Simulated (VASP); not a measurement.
# YGe: electronic free energy of the static lattice less the lowest against volume, fitted and tested on a withheld row

System: YGe, 2 Y and 2 Ge in the cell, space group Cmcm. From the study “YGe with PBEsol: from relaxation to properties”.

Method: PBEsol; plane waves and PAW (Y_sv, Ge_d) (VASP 6.6.1). Settings shared by all rows: PAW datasets (Y_sv, Ge_d), PAW release PBE 64, 6×6×6 k-mesh, ENCUT 410 eV, ISMEAR 0, SIGMA 0.05 eV. Spin-orbit coupling is left out; it would split some degenerate bands. The k-sampling is coarse for a metal, so the Fermi level, pressures and the shape of the cell carry errors. Modes at Γ alone can't show that the crystal is stable at other wave vectors. No search among competing phases was made, and a listed structure need not be the one stable at ambient conditions. All values are for a static lattice at zero temperature.

Each row is one run; the cell is scaled evenly and the fractional positions agree within 0.0002.

Results; the value marked ? is withheld:

```tsv
volume (Å³/atom)	electronic free energy of the static lattice less the lowest (meV/atom)
20.673	26.23
21.113	11.67
21.553	3.15
21.993	0.00
22.433	1.73
22.873	?
23.312	17.80
```

**Question.** What electronic free energy of the static lattice less the lowest should the row at volume = 22.873 Å³/atom hold? Fit a suitable law to the other rows.

**Law.** Energy against volume follows the Birch–Murnaghan form, which is a polynomial in the Eulerian strain: third order, a cubic in t = (V/21.993)^(−2/3) − 1. In symbols, E = c0 + c1 t + c2 t² + c3 t³, with electronic free energy of the static lattice less the lowest in meV/atom.

**Fit.** Least squares on 6 rows gives c0 = 0.0066406, c1 = 46.4531, c2 = 13575.2 and c3 = 2317.19.

```tsv
volume (Å³/atom)	t	computed	fit	computed − fit
20.673	0.042127	26.23	26.228	0.002
21.113	0.027597	11.67	11.676	-0.006
21.553	0.013564	3.15	3.140	0.010
21.993	0	0.00	0.007	-0.007
22.433	-0.013119	1.73	1.728	0.002
23.312	-0.038085	17.80	17.800	0.000
```

The slope vanishes at t = -0.001712, so the minimum lies at V = 21.993 × (1 + t)^(−3/2) = 22.05 Å³/atom. There B = V d²E/dV² = (4/9)(1 + t)² (d²E/dt²) / V = 87.3 GPa.

Shape and fractional positions are held, so this modulus can lie above that of a cell free to relax.

**Prediction.** At volume = 22.873 Å³/atom, t = -0.025816, so the law predicts 7.815 meV/atom. The computed value is 7.80 meV/atom, 0.015 below the prediction. The row lies between fitted rows, so this is an interpolation. The miss is 2.7 times the rms residual of the fit, 0.006.

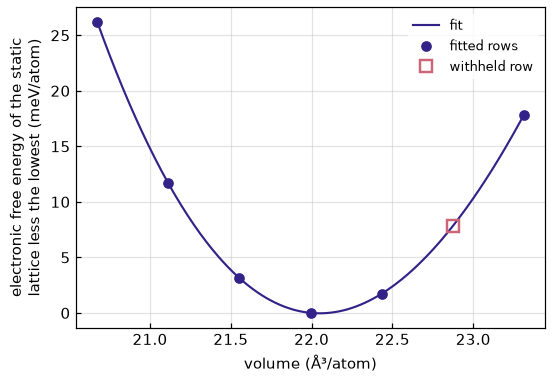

The rows, the fitted law and the withheld row.

Measured cost of this study's runs, whether or not they are used above (VASP, SCF, PBEsol, YGe, 4 atoms, k-mesh 6×6×6, cutoff 410 eV): 7 runs, 27 to 28 s each, on 4 MPI ranks of AMD EPYC 9R14 (Zen 4), shared host.

[Lines on the potential files, build, host, timing and source positions are cut from VASP's logs without a mark.]

[Logs are printed without paths, hosts, clocks, repeated set-up lines and the standing remarks that a program may print on its own settings, such as how far it seeks lower states.]

[Hosts, paths, dates, database ids (printed as entryN), source tags and the programs' standing remarks are cut or masked in the printed files.]

[A measured line is paired with the nearest computed mode of its activity, which favours agreement.]

[In band tables of VASP the shares of atoms and orbitals are scaled to a sum of 1 inside the atoms' spheres.]
